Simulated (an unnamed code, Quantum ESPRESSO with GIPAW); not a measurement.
**Shieldings and field gradients in RbPO3**

Aim: the magnetic shielding tensor of every site in RbPO3 and the field gradients at its nuclei.

Calculated with Quantum ESPRESSO with GIPAW 8.0dev (patched build); DFT, PBEsol, plane-wave PAW (pslibrary 1.0.0 recipes), scalar-relativistic, GIPAW; a patched development version of the program.

### Step 1. The structure

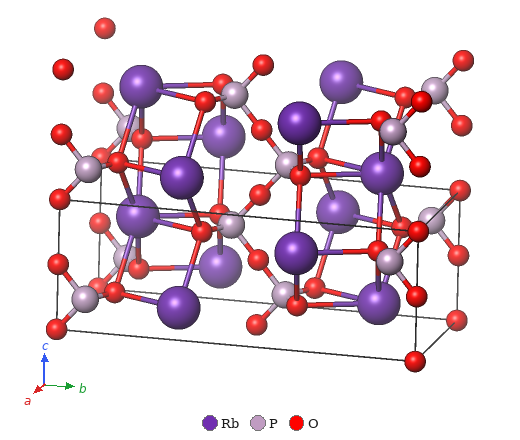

The starting structure, seen slightly off an axis (rubidium purple, phosphorus pink, oxygen red). 1×1×2 cells are drawn. This picture shows the conventional cell, with its axes. Bonds to atoms that aren't drawn are left out. Some periodic images of atoms are drawn too.

The cell is a computed entry of the Materials Project; it need not be the form that is stable at ambient conditions.

This structure had its atoms relaxed beforehand (DFT, PBEsol, plane-wave PAW (pslibrary 1.0.0 recipes), Quantum ESPRESSO with GIPAW), starting from the database entry, since shieldings follow bond lengths closely.

### Step 2. Ground state

The shielding is a linear response of the occupied states, which this run provides. It is converged far beyond what an energy needs, since the response uses the wavefunctions themselves. No empty states are asked for: the response is solved without them. The mesh has a spacing of 0.38 Å⁻¹ at most. The PAW files were made with ld1.x from the pslibrary 1.0.0 recipes, with GIPAW reconstruction switched on.

Input file scf.in:

```
&control
  calculation = 'scf'
  prefix = 'x'
  outdir = './tmp/'
  pseudo_dir = './'
/
&system
  ibrav = 0
  nat = 10
  ntyp = 3
  ecutwfc = 55
  ecutrho = 330
  nbnd = 32
/
&electrons
  conv_thr = 1.0d-10
  mixing_beta = 0.7
  electron_maxstep = 100
/
ATOMIC_SPECIES
  Rb 85.468 Rb.pbesol-spn-kjpaw_psl.1.0.0-gipaw.UPF
  P 30.974 P.pbesol-n-kjpaw_psl.1.0.0-gipaw.UPF
  O 15.999 O.pbesol-n-kjpaw_psl.1.0.0-gipaw.UPF
CELL_PARAMETERS angstrom
  3.03688200 -6.69123400 0.00000000
  3.03688200 6.69123400 0.00000000
  0.00000000 0.00000000 4.86253100
ATOMIC_POSITIONS crystal
  Rb 0.66184171 0.33815829 0.75000000
  Rb 0.33815829 0.66184171 0.25000000
  P 0.92245676 0.07754324 0.75000000
  P 0.07754324 0.92245676 0.25000000
  O -0.00000000 -0.00000000 0.00000000
  O 0.00000000 0.00000000 0.50000000
  O 0.34767415 0.07773676 0.25000000
  O 0.92226324 0.65232585 0.25000000
  O 0.65232585 0.92226324 0.75000000
  O 0.07773676 0.34767415 0.75000000
K_POINTS automatic
  3 3 4 0 0 0
```

On the command line:

```
> mpirun -np 4 pw.x -nk 4 -in scf.in > scf.out
```

Log:

```text
using ibrav=0 with symmetry is DISCOURAGED, use correct ibrav instead

     bravais-lattice index     =            0
     lattice parameter (alat)  =      13.8860  a.u.
     unit-cell volume          =    1333.5924 (a.u.)^3
     number of atoms/cell      =           10
     number of atomic types    =            3
     number of electrons       =        64.00
     number of Kohn-Sham states=           32
     kinetic-energy cutoff     =      55.0000  Ry
     charge density cutoff     =     330.0000  Ry
     scf convergence threshold =      1.0E-10
     mixing beta               =       0.7000
     number of iterations used =            8  plain     mixing
     Exchange-correlation= SLA-PW-PSX-PSC
                           (   1   4  10   8   0   0   0)
[...]
Rb                9.00    85.46800     Rb( 1.00)
     P                 5.00    30.97400     P ( 1.00)
     O                 6.00    15.99900     O ( 1.00)

      8 Sym. Ops., with inversion, found ( 4 have fractional translation)
[...]
number of k points=    12
[...]
Dense  grid:   135033 G-vectors     FFT dimensions: (  81,  81,  54)

     Smooth grid:    73563 G-vectors     FFT dimensions: (  72,  72,  48)

     Check: negative core charge=   -0.000003

     Initial potential from superposition of free atoms

     starting charge      63.9555, renormalised to      64.0000
     Starting wfcs are   48 randomized atomic wfcs

     Self-consistent Calculation

     iteration #  1     ecut=    55.00 Ry     beta= 0.70
     Davidson diagonalization with overlap
     ethr =  1.00E-02,  avg # of iterations =  2.0

     total energy              =    -826.31929413 Ry
     estimated scf accuracy    <       3.29763107 Ry

     iteration #  2     ecut=    55.00 Ry     beta= 0.70
     Davidson diagonalization with overlap
     ethr =  5.15E-03,  avg # of iterations =  8.6

     total energy              =    -828.04670739 Ry
     estimated scf accuracy    <       3.93259322 Ry

     iteration #  3     ecut=    55.00 Ry     beta= 0.70
     Davidson diagonalization with overlap
     ethr =  5.15E-03,  avg # of iterations =  2.0

     total energy              =    -827.83004910 Ry
     estimated scf accuracy    <       1.11925348 Ry

[...]
total energy              =    -828.75229799 Ry
[...]
iteration # 37     ecut=    55.00 Ry     beta= 0.70
     Davidson diagonalization with overlap
     ethr =  1.32E-12,  avg # of iterations =  1.0

     total energy              =    -828.75229799 Ry
     estimated scf accuracy    <          2.6E-09 Ry

     iteration # 38     ecut=    55.00 Ry     beta= 0.70
     Davidson diagonalization with overlap
     ethr =  1.32E-12,  avg # of iterations =  5.7

     End of self-consistent calculation
     [one-electron energies left out]

!    total energy              =    -828.75229799 Ry
     total all-electron energy =    -14184.532075 Ry
     estimated scf accuracy    <          7.0E-11 Ry

     The total energy is the sum of the following terms:
     one-electron contribution =    -183.34855331 Ry
     hartree contribution      =     122.47835474 Ry
     xc contribution           =     -92.20699595 Ry
     ewald contribution        =    -182.14385339 Ry
     one-center paw contrib.   =    -493.53125008 Ry

     convergence has been achieved in  38 iterations
[...]
JOB DONE.
```

It converged in 38 cycles to an estimated accuracy of 7e-11 Ry, on 12 irreducible k-points.

### Step 3. Magnetic response

A uniform field breaks periodicity, so gipaw.x applies it as a wave of small q and takes the limit. It solves for the first-order states, builds the induced current and gets the field at each nucleus by Biot–Savart; the PAW spheres add what the smooth waves miss near the nuclei. pawproj makes the reconstruction use the PAW data sets' own projectors.

Input file nmr.in:

```
&inputgipaw
  job = 'nmr'
  prefix = 'x'
  tmp_dir = './tmp/'
  restart_mode = 'from_scratch'
  verbosity = 'low'
  q_gipaw = 0.01
  spline_ps = .true.
  conv_threshold = 1.0d-11
  use_nmr_macroscopic_shape = .false.
  pawproj(1) = .true.
  pawproj(2) = .true.
  pawproj(3) = .true.
/
```

On the command line:

```
> mpirun -np 4 gipaw.x -in nmr.in > nmr.out
```

Log:

```text
[banner, memory and clock lines left out]
[a note of our patched build left out]

     Parallelizing q-star over 1 images

     IMPORTANT: XC functional enforced from input :
     Exchange-correlation= PBESOL
                           (   1   4  10   8   0   0   0)
     Any further DFT definition will be discarded
     Please, verify this is what you really want

     Check: negative core charge=   -0.000003
[...]
projs nearly linearly dependent: l=0  n1,n2= 1, 2  s=  0.99580793
[...]
alpha_pv=     48.2842 eV

     spline_ps is .false., expect some extrapolation errors

     q-space interpolation up to    66.00 Rydberg

     GIPAW job: nmr
     NMR macroscopic correction: no
[...]
Computing the magnetic susceptibility     isolve=0    ethr=  0.1000E-10
     Starting from scratch
     k-point #    1 of    12      pool #  1
[...]
End of magnetic susceptibility calculation

     f-sum rule (1st term):
           -63.9000         -0.0000          0.0000
            -0.0000        -63.9096          0.0000
             0.0000          0.0000        -63.9233

     f-sum rule (2nd term):
            -1.2185          0.0000          0.0000
             0.0000         -1.2058          0.0000
             0.0000          0.0000         -1.2002

     f-sum rule (should be   -65.1125):
           -65.1185         -0.0000          0.0000
            -0.0000        -65.1154          0.0000
             0.0000          0.0000        -65.1235

[... susceptibilities left out ...]
     Contributions to the NMR chemical shifts: -------------------------------

     Macroscopic shape contribution in ppm:                    0.00
             0.0000          0.0000          0.0000
             0.0000          0.0000          0.0000
             0.0000          0.0000          0.0000

     Core contribution in ppm:

     Atom  1  Rb  pos: (  0.413285 -0.294747  0.496302)  core sigma:        3326.77
     Atom  2  Rb  pos: (  0.413285  0.294747  0.165434)  core sigma:        3326.77
     Atom  3  P   pos: (  0.413285 -0.769380  0.496302)  core sigma:         907.87
     Atom  4  P   pos: (  0.413285  0.769380  0.165434)  core sigma:         907.87
     Atom  5  O   pos: (  0.000000  0.000000  0.000000)  core sigma:         270.50
     Atom  6  O   pos: (  0.000000  0.000000  0.330868)  core sigma:         270.50
     Atom  7  O   pos: (  0.175816 -0.245805  0.165434)  core sigma:         270.50
     Atom  8  O   pos: (  0.650755 -0.245805  0.165434)  core sigma:         270.50
     Atom  9  O   pos: (  0.650755  0.245805  0.496302)  core sigma:         270.50
     Atom 10  O   pos: (  0.175816  0.245805  0.496302)  core sigma:         270.50

     Bare contribution in ppm:

     Atom  1  Rb  pos: (  0.413285 -0.294747  0.496302)  bare sigma:         113.46
[...]
Atom  2  Rb  pos: (  0.413285  0.294747  0.165434)  bare sigma:         113.46
[...]
Atom  3  P   pos: (  0.413285 -0.769380  0.496302)  bare sigma:         -36.72
[...]
Atom  4  P   pos: (  0.413285  0.769380  0.165434)  bare sigma:         -36.72
[...]
Atom  5  O   pos: (  0.000000  0.000000  0.000000)  bare sigma:          36.61
[...]
Atom  6  O   pos: (  0.000000  0.000000  0.330868)  bare sigma:          36.61
[...]
Atom  7  O   pos: (  0.175816 -0.245805  0.165434)  bare sigma:          36.71
[...]
Atom  8  O   pos: (  0.650755 -0.245805  0.165434)  bare sigma:          36.71
[...]
Atom  9  O   pos: (  0.650755  0.245805  0.496302)  bare sigma:          36.71
[...]
Atom 10  O   pos: (  0.175816  0.245805  0.496302)  bare sigma:          36.71
[...]
Diamagnetic contribution in ppm:

     Atom  1  Rb  pos: (  0.413285 -0.294747  0.496302)  dia sigma:         -15.98
[...]
Atom  2  Rb  pos: (  0.413285  0.294747  0.165434)  dia sigma:         -15.98
[...]
Atom  3  P   pos: (  0.413285 -0.769380  0.496302)  dia sigma:          -2.02
[...]
Atom  4  P   pos: (  0.413285  0.769380  0.165434)  dia sigma:          -2.02
[...]
Atom  5  O   pos: (  0.000000  0.000000  0.000000)  dia sigma:          18.76
[...]
Atom  6  O   pos: (  0.000000  0.000000  0.330868)  dia sigma:          18.76
[...]
Atom  7  O   pos: (  0.175816 -0.245805  0.165434)  dia sigma:          17.45
[...]
Atom  8  O   pos: (  0.650755 -0.245805  0.165434)  dia sigma:          17.45
[...]
Atom  9  O   pos: (  0.650755  0.245805  0.496302)  dia sigma:          17.45
[...]
Atom 10  O   pos: (  0.175816  0.245805  0.496302)  dia sigma:          17.45
[...]
Paramagnetic contribution in ppm:

     Atom  1  Rb  pos: (  0.413285 -0.294747  0.496302)  para sigma:        -959.35
[...]
Atom  2  Rb  pos: (  0.413285  0.294747  0.165434)  para sigma:        -959.35
[...]
Atom  3  P   pos: (  0.413285 -0.769380  0.496302)  para sigma:        -567.79
[...]
Atom  4  P   pos: (  0.413285  0.769380  0.165434)  para sigma:        -567.79
[...]
Atom  5  O   pos: (  0.000000  0.000000  0.000000)  para sigma:          19.63
[...]
Atom  6  O   pos: (  0.000000  0.000000  0.330868)  para sigma:          19.63
[...]
Atom  7  O   pos: (  0.175816 -0.245805  0.165434)  para sigma:          16.92
[...]
Atom  8  O   pos: (  0.650755 -0.245805  0.165434)  para sigma:          16.92
[...]
Atom  9  O   pos: (  0.650755  0.245805  0.496302)  para sigma:          16.92
[...]
Atom 10  O   pos: (  0.175816  0.245805  0.496302)  para sigma:          16.92
[...]
Paramagnetic US occ-occ contribution in ppm:

     Atom  1  Rb  pos: (  0.413285 -0.294747  0.496302)  para_oo sigma:          -0.94
[...]
Atom  2  Rb  pos: (  0.413285  0.294747  0.165434)  para_oo sigma:          -0.94
[...]
Atom  3  P   pos: (  0.413285 -0.769380  0.496302)  para_oo sigma:          -4.88
[...]
Atom  4  P   pos: (  0.413285  0.769380  0.165434)  para_oo sigma:          -4.88
[...]
Atom  5  O   pos: (  0.000000  0.000000  0.000000)  para_oo sigma:          -3.60
[...]
Atom  6  O   pos: (  0.000000  0.000000  0.330868)  para_oo sigma:          -3.60
[...]
Atom  7  O   pos: (  0.175816 -0.245805  0.165434)  para_oo sigma:          -4.28
[...]
Atom  8  O   pos: (  0.650755 -0.245805  0.165434)  para_oo sigma:          -4.28
[...]
Atom  9  O   pos: (  0.650755  0.245805  0.496302)  para_oo sigma:          -4.28
[...]
Atom 10  O   pos: (  0.175816  0.245805  0.496302)  para_oo sigma:          -4.28
[...]
Paramagnetic US L_R Q_R contribution in ppm:

     Atom  1  Rb  pos: (  0.413285 -0.294747  0.496302)  para_lq sigma:         726.77
[...]
Atom  2  Rb  pos: (  0.413285  0.294747  0.165434)  para_lq sigma:         726.77
[...]
Atom  3  P   pos: (  0.413285 -0.769380  0.496302)  para_lq sigma:          26.05
[...]
Atom  4  P   pos: (  0.413285  0.769380  0.165434)  para_lq sigma:          26.05
[...]
Atom  5  O   pos: (  0.000000  0.000000  0.000000)  para_lq sigma:        -207.03
[...]
Atom  6  O   pos: (  0.000000  0.000000  0.330868)  para_lq sigma:        -207.03
[...]
Atom  7  O   pos: (  0.175816 -0.245805  0.165434)  para_lq sigma:        -209.37
[...]
Atom  8  O   pos: (  0.650755 -0.245805  0.165434)  para_lq sigma:        -209.37
[...]
Atom  9  O   pos: (  0.650755  0.245805  0.496302)  para_lq sigma:        -209.37
[...]
Atom 10  O   pos: (  0.175816  0.245805  0.496302)  para_lq sigma:        -209.37
[...]
Total NMR chemical shifts in ppm: ---------------------------------------
     (adopting the Simpson convention for anisotropy and asymmetry)-----------

     Atom  1  Rb  pos: (  0.413285 -0.294747  0.496302)  Total sigma:        3190.73
          3168.8220          0.0000          0.0000
             0.0000       3175.5746          0.0000
             0.0000          0.0000       3227.7939

     Rb      1    anisotropy:     55.60    eta:    0.1822
[...]
Atom  2  Rb  pos: (  0.413285  0.294747  0.165434)  Total sigma:        3190.73
[... its tensor is left out ...]
     Atom  3  P   pos: (  0.413285 -0.769380  0.496302)  Total sigma:         322.51
           506.6828          0.0000         -0.0000
            -0.0000        257.1884         -0.0000
            -0.0000         -0.0000        203.6526

     P       3    anisotropy:    276.26    eta:    0.2907
[...]
Atom  4  P   pos: (  0.413285  0.769380  0.165434)  Total sigma:         322.51
[... its tensor is left out ...]
     Atom  5  O   pos: (  0.000000  0.000000  0.000000)  Total sigma:         134.87
            80.8763          0.0000         -0.0000
             0.0000        154.4145        -60.5392
             0.0000        -66.7102        169.3226

     O       5    anisotropy:    136.59    eta:    0.1860
[...]
Atom  6  O   pos: (  0.000000  0.000000  0.330868)  Total sigma:         134.87
[... its tensor is left out ...]
     Atom  7  O   pos: (  0.175816 -0.245805  0.165434)  Total sigma:         127.92
           167.0079        -35.8493         -0.0000
           -28.0418        104.5443          0.0000
            -0.0000          0.0000        112.2122

     O       7    anisotropy:     78.80    eta:    0.4019
[...]
Atom  8  O   pos: (  0.650755 -0.245805  0.165434)  Total sigma:         127.92
[... its tensor is left out ...]
     Atom  9  O   pos: (  0.650755  0.245805  0.496302)  Total sigma:         127.92
[... its tensor is left out ...]
     Atom 10  O   pos: (  0.175816  0.245805  0.496302)  Total sigma:         127.92
[... its tensor is left out ...]
```

The f-sum rule is met to 0.011 of 65.1 (0.02 %). Converged shieldings require that this miss be small, but a small miss does not prove them.

From the symmetric part of each tensor, with principal values σ11 ≤ σ22 ≤ σ33: σ_iso is their mean, the span is σ33 − σ11 and the skew 3(σ_iso − σ22)/span. (gipaw.x prints an anisotropy in another convention.)

```tsv
site	atom no.	atoms in cell	σ_iso (ppm)	span (ppm)	skew
Rb	1	2	3191	59	0.77
P	3	2	322.5	303.0	0.65
O(1)	5	2	134.9	145.1	0.77
O(2)	7	4	127.9	89.4	0.53
```

The macroscopic shape term is switched off. For a spherical sample the valence susceptibility of this run would add about 7 ppm to every site, a rough estimate, since the susceptibility converges slowly and lacks part of the PAW terms. Differences within the crystal don't depend on it, but shieldings of different compounds can't be compared to better than a few ppm without it.

In this run the largest span is that of P (site symmetry m2m), with principal values 203.7, 257.2 and 506.7 ppm. On O(2) the most shielded direction lies 8° off its short bond to P: a field along the bond can't mix the bonding orbital with those across it, so the paramagnetic term is smallest there.

How the isotropic values are made up (ppm). The core part is that of the free atom's core; bare is the current of the smooth valence states; the last two are what the PAW spheres add to the diamagnetic and the paramagnetic current:

```tsv
site	core	bare	reconstruction, dia	reconstruction, para
Rb	3326.8	113.5	-16.0	-233.5
P	907.9	-36.7	-2.0	-546.6
O(1)	270.5	36.6	18.8	-191.0
O(2)	270.5	36.7	17.5	-196.7
```

### Step 4. Electric field gradients

17O and 87Rb have a quadrupole moment, which couples to the field gradient and broadens the lines. The gradient is a property of the ground-state density and needs no response; it is taken from a second code that counts the whole PAW charge. C_Q = eQV_zz/h, with Q = -0.02558 barn for 17O, 0.1335 barn for 87Rb.

This step: DFT, PBEsol, plane-wave PAW, default files (PAW set soft_2), scalar-relativistic, field gradients (unnamed code), on the same atoms.

Input file input.yaml:

```yaml
crystal:
  lattice:
    - [3.036882, -6.691234, 0.0]
    - [3.036882, 6.691234, 0.0]
    - [0.0, 0.0, 4.862531]
  atoms:
    - { symbol: Rb, position: [0.6618417066, 0.3381582934, 0.75] }
    - { symbol: Rb, position: [0.3381582934, 0.6618417066, 0.25] }
    - { symbol: P, position: [0.9224567605, 0.0775432395, 0.75] }
    - { symbol: P, position: [0.0775432395, 0.9224567605, 0.25] }
    - { symbol: O, position: [0.0, 0.0, 0.0] }
    - { symbol: O, position: [0.0, 0.0, 0.5] }
    - { symbol: O, position: [0.3476741537, 0.0777367605, 0.25] }
    - { symbol: O, position: [0.9222632395, 0.6523258463, 0.25] }
    - { symbol: O, position: [0.6523258463, 0.9222632395, 0.75] }
    - { symbol: O, position: [0.0777367605, 0.3476741537, 0.75] }
kpoints:
  mp_grid: { grid: [3, 3, 4] }
scf:
  occupations: { method: fixed }
hamiltonian:
  xc: pbesol
  pseudopotentials: { kind: paw, frozen_core: stored }
output:
  forces: false
  stress: false
  efg: { quadrupole_moments_barn: { Rb: 0.1335, O: -0.02558 } }
```

On the command line:

```
> dft run input.yaml --threads 4 --pin off --max-ram 8192MiB --backend cpu --events-out ev --progress --plain --runs-dir out
```

Log:

```text
[... set-up, SCF cycles and energies left out ...]
--- PAW observables at the nuclei: V_zz in 10²¹ V/m², potentials from the cell's mean, atoms counted from 1 ---
  atom   1  Rb V_zz =    -3.230004   η = 0.4670   by run symmetry: allowed   C_q = -10.4265 MHz
  atom   2  Rb V_zz =    -3.230004   η = 0.4670   by run symmetry: allowed   C_q = -10.4265 MHz
  atom   3  P  V_zz =    -8.434556   η = 0.5472   by run symmetry: allowed
  atom   4  P  V_zz =    -8.434556   η = 0.5472   by run symmetry: allowed
  atom   5  O  V_zz =   +16.090682   η = 0.0481   by run symmetry: allowed   C_q = -9.9524 MHz
  atom   6  O  V_zz =   +16.090682   η = 0.0481   by run symmetry: allowed   C_q = -9.9524 MHz
  atom   7  O  V_zz =    +8.160961   η = 0.1808   by run symmetry: allowed   C_q = -5.0477 MHz
  atom   8  O  V_zz =    +8.160961   η = 0.1808   by run symmetry: allowed   C_q = -5.0477 MHz
  atom   9  O  V_zz =    +8.160961   η = 0.1808   by run symmetry: allowed   C_q = -5.0477 MHz
  atom  10  O  V_zz =    +8.160961   η = 0.1808   by run symmetry: allowed   C_q = -5.0477 MHz
[the lines on potentials at the nuclei are left out]
```

The job ended after 1.5 s (4 threads; peak memory 0.52 GiB; 4.1 s of CPU time).

Among nuclei of half-integer spin the second-order effect is largest for 17O on O(1) (spin 5/2, C_Q -9.95 MHz): at 9.4 T it moves the centre of gravity of the MAS line by -202 ppm from δ_iso, and by a quarter of that at twice the field, by δ_Q = −(3/40)(C_Q/ν0)²(1 + η²/3)[I(I+1) − 3/4]/[I²(2I−1)²] × 10⁶ ppm with ν0 = 54.3 MHz.

[end of part 1 of 2]

[Banner, clock, file and message-heading lines were taken out of the pw.x and gipaw.x logs.]

[Logs are printed without paths, hosts, clocks, repeated set-up lines and the standing remarks that a program may print on its own settings, such as how far it seeks lower states.]

[Hosts, paths, dates, database ids (printed as entryN), source tags and the programs' standing remarks are cut or masked in the printed files.]

[Where no reference line passes its bar on scatter, no shift is given, so a measured shift of this compound may stand uncompared.]
